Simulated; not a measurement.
Run report: Ti2Cd, single-point calculation

Ti2Cd (3 atoms in the cell), computed with DFT r2SCAN, scalar-relativistic, plane waves, PAW, no spin polarisation.

The structure derives from an entry of the Crystallography Open Database. It belongs to a series of runs on one base structure; here: bands on a fine mesh, Fermi surface. Figures and captions count atoms from 1; the log counts them from 0 in places.

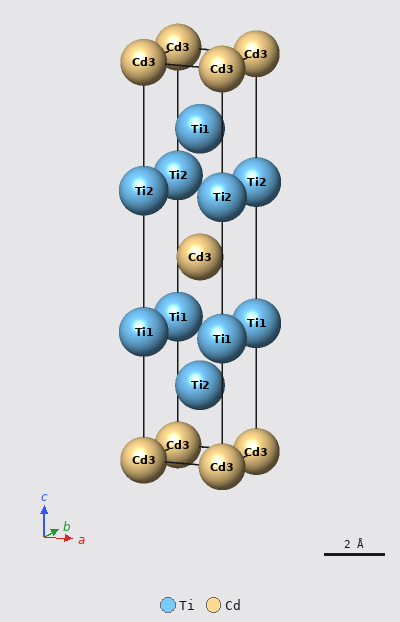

**Figure 1.** The structure (spheres-only view of the cell 2 times as large as that of the calculation, set on its symmetry axes, seen slightly off an axis; atoms are numbered from 1 in the order of the input). An atom can appear more than once, as a periodic image.

Results in brief:

```csv
quantity,value
outcome,converged
space group (tolerance 0.01 Å),I4/mmm (139)
electrons treated,44
free energy,−13277.2035 eV
Fermi energy,14.124 eV
gap on the k-point mesh,none (metallic)
pressure,−0.99 GPa
largest force (length of the vector),0.004 eV/Å
hardware,"4 threads of Arm Neoverse V2, 24 GiB of memory available, shared host"
wall time,76 s (CPU time 4.6 min)
peak memory,2.1 GiB
```

The input:
```yaml
crystal:
  lattice:
    - [-1.4265115425, 1.4265115425, 6.7664563126]
    - [1.4265115425, -1.4265115425, 6.7664563126]
    - [1.4265115425, 1.4265115425, -6.7664563126]
  atoms:
    - { symbol: Ti, position: [0.3224684527, 0.3224684527, 0.0] }
    - { symbol: Ti, position: [0.6775315473, 0.6775315473, 0.0] }
    - { symbol: Cd, position: [0.0, 0.0, 0.0] }
basis:
  ecutwfc: 500
  ecutrho_ratio: 4
kpoints:
  mp_grid: { grid: [16, 16, 16] }
hamiltonian:
  xc: r2scan
scf:
  occupations: { method: gaussian, width: 0.05 }
output:
  forces: true
  stress: true
  eigenvalues: true
  eigenstates:
    nscf_kmesh: { grid: [30, 30, 30] }
    de_dk: true
    e_range: [-2.5, 2.5]
  write_density: true
  write_potential: true
  elf: true
  volumetric_format: npy
```

Launched with:
```bash
dft run input.yaml --threads 4 --pin off --max-ram 9216MiB --backend cpu --events-out ev --progress --plain --runs-dir out
```

Output:
```
basis.fft_grid_basis auto: the FFT boxes are laid along the combinations [[1, -1, 0], [0, 1, 0], [1, 0, 1]] of the cell's own vectors, 4.035, 7.061 and 2.853 Å long. The dense box has 30×54×24 points. Along the cell's own vectors, as sized, it would have 54×54×54, 4.05 times as many. Of the 16 symmetry operations that the crystal satisfies within crystal.symmetry.tolerance (time reversal apart; of a slab, those that keep its plane) the dense box along the cell's own vectors carries 16, and the one as laid loses 14 of those. basis.fft_grid_basis: typed keeps the cell's own vectors: state it where this run's energies or levels are differenced outside the engine with another run's, or held beside a run that keeps those vectors. Those combinations have planes normal to reciprocal vector 3, as the cell's own vectors have. Each planar average written beside output.write_density, output.write_potential has a row for each plane of the box: 24. The volumetric files lie along those combinations, not along the cell's own vectors: a cube or XSF file states them, and fields.json those of NumPy files.
Engine: dft, aarch64-unknown-linux-gnu
Pseudopotentials: kind: paw
Pseudopotential: Ti, paw, valence charge 12, recommended cutoff 500 eV (meta_gga), Ti.paw
Pseudopotential: Cd, paw, valence charge 20, recommended cutoff 500 eV (meta_gga), Cd.paw
Functional definition: r2SCAN
  parameter k0 = 0.174
  parameter k1 = 0.065
  parameter a1 = 4.9479
  exchange = r2scan_x(k0 = k0, k1 = k1, a1 = a1)
  correlation = r2scan_c
Crystal: 3 atoms, lattice volume = 55.077 Å³
Basis set: ecut = 500 eV, 1405 PW (Γ), FFT grids on a1−a2, a2, a1+a3, exchange–correlation on 120×216×96 points (64 copies of the dense FFT grid, shifted against one another)
Bands: 27, of which v1, the nominal top of the filled ones, is band 22 counted from 1 (21 counted from 0)
Symmetry: 16 space group operations
Space group: I4/mmm (ITA 139), of the structure as read, at distance tolerance 3.8e-5 Å
k-points: 349 of 4096
Non-local potential: Ti, projectors of the file, l = 0: 3, l = 1: 2, l = 2: 3, l = 3: 1
Non-local potential: Cd, projectors of the file, l = 0: 3, l = 1: 2, l = 2: 2, l = 3: 1
PAW form: soft (Blöchl's): semilocal exchange-correlation on the pseudo side does not see the compensation charge
PAW frozen core: Ti, regenerated for the run's functional (the file was generated under x = pbe(κ = 0.804, μ = 0.2195149727645171), c = pbe(β = 0.06672455060314922))
PAW frozen core: Cd, regenerated for the run's functional (the file was generated under x = pbe(κ = 0.804, μ = 0.2195149727645171), c = pbe(β = 0.06672455060314922))
PAW one-centre angular grid: Ti, 590 points (default); XC on 160 Gauss nodes
PAW one-centre angular grid: Cd, 590 points (default); XC on 160 Gauss nodes
Initial density: superposition of atomic densities (neutral atoms: chi_scale 0, normalization atom), corrected by the library's trained network
Initial wavefunctions: pseudopotential atomic-orbital guess
Functional: x = r2scan, c = r2scan; τ floored in thin density (d = 2e-4 eV/Å³)
SCF iter   1: F=—  HF=-13277.156024 eV  |F-HF|=—  |Δ(HF+E_count)|=         —  Δρ=1.45e-2  dr2=1.29e-1  dr2_τ=2.30e-2  ethr=1.77e-3  ⟨swp⟩=3.7  Hψ=31737  notcnv=0
preconditioner: auto → Kerker (q_TF=auto, 2.628 Å⁻¹)  [metal: Δε(μ)=0.005 eV  Ē_g=7.213 eV  σ=0.050 eV  W_gap=0.05  n_scr=20 (ndim 8)  ℏωp=22.4 eV  f_vac=0.000  D(μ)=1.83/eV (n_scr^D=12)]
SCF iter   2: F=—  HF=-13277.200147 eV  |F-HF|=—  |Δ(HF+E_count)|=   4.41e-2  Δρ=5.15e-3  dr2=1.30e-2  dr2_τ=1.25e-3  ethr=2.93e-4  ⟨swp⟩=2.2  Hψ=18622  notcnv=0  defer=257
SCF iter   3: F=—  HF=-13277.202034 eV  |F-HF|=—  |Δ(HF+E_count)|=   1.89e-3  Δρ=2.59e-3  dr2=3.40e-3  dr2_τ=1.90e-4  ethr=2.96e-5  ⟨swp⟩=2.0  Hψ=11984  notcnv=0  defer=257
SCF iter   4: F=—  HF=-13277.203474 eV  |F-HF|=—  |Δ(HF+E_count)|=   1.44e-3  Δρ=5.14e-4  dr2=2.65e-4  dr2_τ=3.57e-6  ethr=7.73e-6  ⟨swp⟩=2.4  Hψ=13765  notcnv=0  defer=257
SCF iter   5: F=—  HF=-13277.203510 eV  |F-HF|=—  |Δ(HF+E_count)|=   3.61e-5  Δρ=1.32e-4  dr2=4.87e-6  dr2_τ=7.34e-7  ethr=6.03e-7  ⟨swp⟩=2.0  Hψ=11153  notcnv=0  defer=257
SCF iter   6: F=—  HF=-13277.203509 eV  |F-HF|=—  |Δ(HF+E_count)|=   5.25e-7  Δρ=3.72e-5  dr2=8.94e-7  dr2_τ=4.53e-8  ethr=1.11e-8  ⟨swp⟩=2.3  Hψ=14948  notcnv=0  defer=257
SCF iter   7: F=—  HF=-13277.203513 eV  |F-HF|=—  |Δ(HF+E_count)|=   3.96e-6  Δρ=1.67e-5  dr2=3.05e-7  dr2_τ=3.59e-9  ethr=2.03e-9  ⟨swp⟩=2.0  Hψ=12664  notcnv=0  defer=257
SCF iter   8: F=—  HF=-13277.203513 eV  |F-HF|=—  |Δ(HF+E_count)|=   1.06e-7  Δρ=6.03e-6  dr2=2.89e-8  dr2_τ=4.49e-10  ethr=6.94e-10  ⟨swp⟩=2.0  Hψ=12253  notcnv=0  defer=257
SCF iter   9: F=—  HF=-13277.203513 eV  |F-HF|=—  |Δ(HF+E_count)|=   1.78e-8  Δρ=2.13e-6  dr2=2.26e-9  dr2_τ=7.78e-11  ethr=6.57e-11  ⟨swp⟩=2.0  Hψ=12678  notcnv=0  defer=257
SCF iter  10: F=—  HF=-13277.203513 eV  |F-HF|=—  |Δ(HF+E_count)|=   1.96e-9  Δρ=5.92e-7  dr2=1.79e-10  dr2_τ=8.36e-12  ethr=5.15e-12  ⟨swp⟩=2.4  Hψ=14659  notcnv=0  defer=257
SCF iter  11: F=—  HF=-13277.203513 eV  |F-HF|=—  |Δ(HF+E_count)|=  1.20e-10  Δρ=1.62e-7  dr2=1.97e-11  dr2_τ=6.98e-13  ethr=1.00e-12  ⟨swp⟩=2.0  Hψ=12536  notcnv=0  defer=257
SCF iter  12: F=-13277.203513 eV  HF=-13277.203513 eV  |F-HF|=3.64e-12  |Δ(HF+E_count)|=    0.00e0  Δρ=6.56e-8  dr2=2.59e-12  dr2_τ=1.53e-13  ethr=1.00e-12  ⟨swp⟩=8.0  Hψ=37079  notcnv=0
SCF 1 converged in 12 iterations: F = -13277.203513 eV  dr2 = 2.59e-12
  greatest PAW one-centre occupation: 1.001 electrons in one spin orbital (limit 2), on the Cd atom at site 2 (counted from 0), in its partial waves of l = 0
```

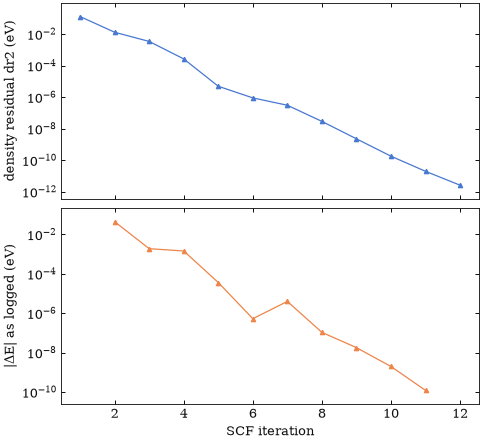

**Figure 2.** Convergence of the self-consistent field: density residual dr2 and size of the energy change against the SCF iteration. The residual falls at every step.

```
NSCF: frozen V_eff on 1992 k-points
SCF converged after 12 iterations
Free energy (F): -13277.203513 eV
Harris-Foulkes:  -13277.203513 eV  (|F-HF|=3.64e-12)
Internal energy: -13277.200245 eV  (E = F + TS)
E sigma→0 (E₀):  -13277.201879 eV
Entropy (-TS):   -0.003269 eV (-1.090 meV/atom)
Fermi energy:    14.123914 eV
--- Per-component energies (eV) ---
  E_band       = -747.821229
  E_kinetic    = 1049.523218
  E_local      = -4726.845418  (includes V_loc(G=0)·N_el)
  E_nonlocal   = 46.736604
  E_hartree    = 2138.224153
  E_xc         = -355.291845
  E_vxc        = -513.759627  (∫ρ·V_xc dr)
  E_paw        = -6216.271003  (= ΣΔE_a)
  E_vpaw       = -916.008111  (= ΣTr[D̂ρ^β])
  E_aug_tail   = 0.000189  (compensation charges beyond the density's cutoff)
  E_vtau       = 36.083546  (kinetic-family band-sum trace: ∫τ·v_τ [+ j·A + Jᵃ·Aᵃ] dr)
  E_ewald      = -5212.204459
  E_core_change = -1.071685  (= ΣΔE_core)
  E_smearing   = -0.003269  (= −TS)
  E_closure    = 0.000000  (closes the sum)
  Σ components = -13277.203513   (vs F -13277.203513, Δ=0.00e0)
--- Forces (eV/Å), atoms counted from 1 ---
  atom   1  Ti     0.00000000    -0.00000000     0.00397246
  atom   2  Ti     0.00000000    -0.00000000    -0.00397246
  atom   3  Cd     0.00000000     0.00000000    -0.00000000
  max |Σ_I F_I| component: 3.47e-18 eV/Å
--- Stress (GPa, compression-positive) ---
       -0.990021       0.000000       0.000000
        0.000000      -0.990021       0.000000
        0.000000      -0.000000      -0.976324
  P = ⅓ Tr σ = -0.9855 GPa (-9.855 kbar)
--- Band table (eV; the first three rows and the last of 349) ---
  k-point 0: bands = ["-91.5687", "-51.6799", "-51.6799", "-51.6380", "-45.2143", "-45.0932", "-20.5293", "-20.2144", "-20.2144", "-20.1136", "-20.0500", "-20.0500", "3.9725", "4.4276", "5.4577", "5.4577", "5.7299", "6.0916", "10.1918", "10.5333", "12.5569", "13.2524", "14.1647", "15.5756", "15.5756", "16.2190", "16.9546"]
  k-point 1: bands = ["-91.5683", "-51.6822", "-51.6822", "-51.6376", "-45.2081", "-45.0915", "-20.5239", "-20.2427", "-20.2311", "-20.0970", "-20.0686", "-20.0623", "4.0356", "4.4935", "5.4074", "5.4290", "5.6830", "6.2424", "10.3647", "10.6497", "12.6370", "13.3262", "14.2281", "15.4895", "15.6743", "16.0211", "16.7221"]
  k-point 2: bands = ["-91.5674", "-51.6889", "-51.6886", "-51.6364", "-45.1903", "-45.0867", "-20.5108", "-20.2957", "-20.2787", "-20.1183", "-20.0973", "-20.0763", "4.2214", "4.6598", "5.2790", "5.3476", "5.5366", "6.7160", "10.8510", "10.9852", "12.8633", "13.5243", "14.4074", "15.2699", "15.6462", "15.8946", "16.3405"]
  k-point 348: bands = ["-91.5687", "-51.6799", "-51.6799", "-51.6380", "-45.2142", "-45.0933", "-20.5278", "-20.2143", "-20.2143", "-20.1153", "-20.0500", "-20.0500", "3.9723", "4.4245", "5.4580", "5.4580", "5.7299", "6.5164", "8.3437", "11.9226", "12.5763", "13.9538", "14.1384", "15.4998", "15.4998", "16.2792", "16.9523"]
--- Fermi surface from the table of eigenstates, both spin states counted (twice the sheets' area in a run without spin) ---
  How far the three rows differ hints at the mesh's error and does not bound it.
  reading                E - E_F (eV)   area (Å⁻²)  resistivity times mean free path along x, y, z (Ω·m²), under one mean free path over the surface
  by tetrahedra                0.0049       15.212  1.7088e-15  1.7088e-15  3.1023e-15
  by the states' slopes       -0.0080       14.539  1.7788e-15  1.7788e-15  3.3074e-15
  on every second point        0.0247       12.893  2.0960e-15  2.0960e-15  3.2158e-15
```

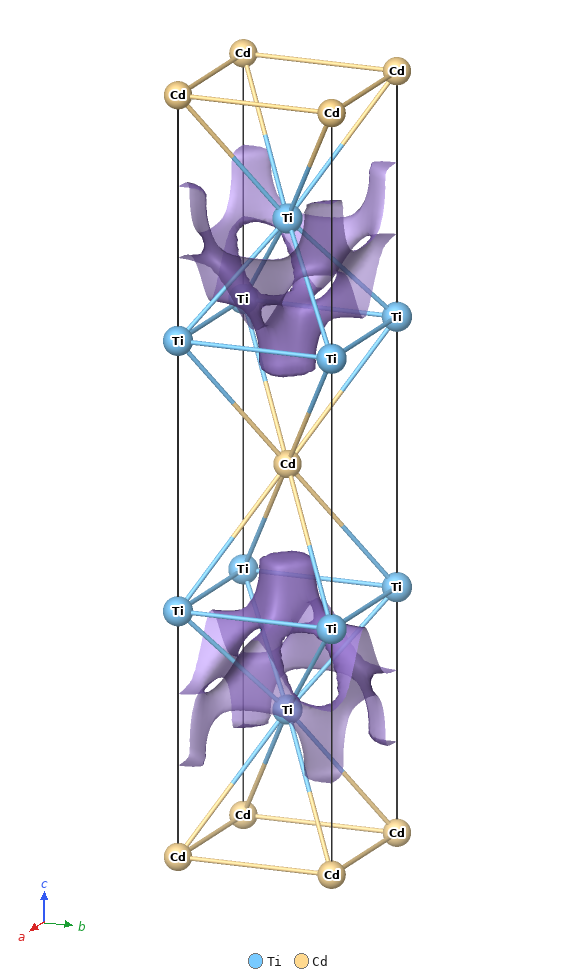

**Figure 3.** Isosurface of the electron localisation function at 0.5 (purple), seen slightly off an axis. Only the valence region is drawn (cores and ρ < 0.01 e/Å³ removed). Sticks mark near contacts. The outline is the cell set on symmetry axes. Along the contacts the grid gives the following. Ti–Ti (2.81 Å): the ELF is about 0.25 at the midpoint (no shared electron pair). Cd–Cd (2.85 Å): the ELF is about 0.20 at the midpoint; no localised pair between them. In a PAW calculation such maps are meaningful between the atoms, not at the nuclei.

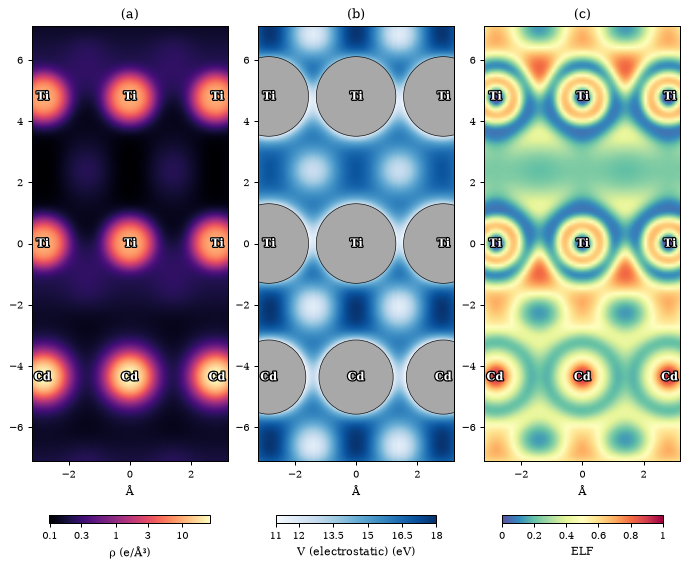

**Figure 4.** (a) valence electron density; (b) electrostatic potential energy of an electron; (c) ELF on the (010) plane of the conventional cell. Grey discs, where drawn, cover atomic cores. Cd–Cd (2.85 Å): ρ is about 0.23 e/Å³ halfway; the ELF is about 0.20 at the midpoint; no shared electron pair. Away from the nuclei the density in this plane falls to 0.1 e/Å³ at its lowest.The strong features right at Ti and Cd lie inside the PAW spheres (semicore, d or f shells) and say nothing about bonding. Outside the cores the potential energy rises away from the atoms and is highest about 2.0 Å from the nearest atoms; outside the discs it spans about 7 eV, and its zero is arbitrary.
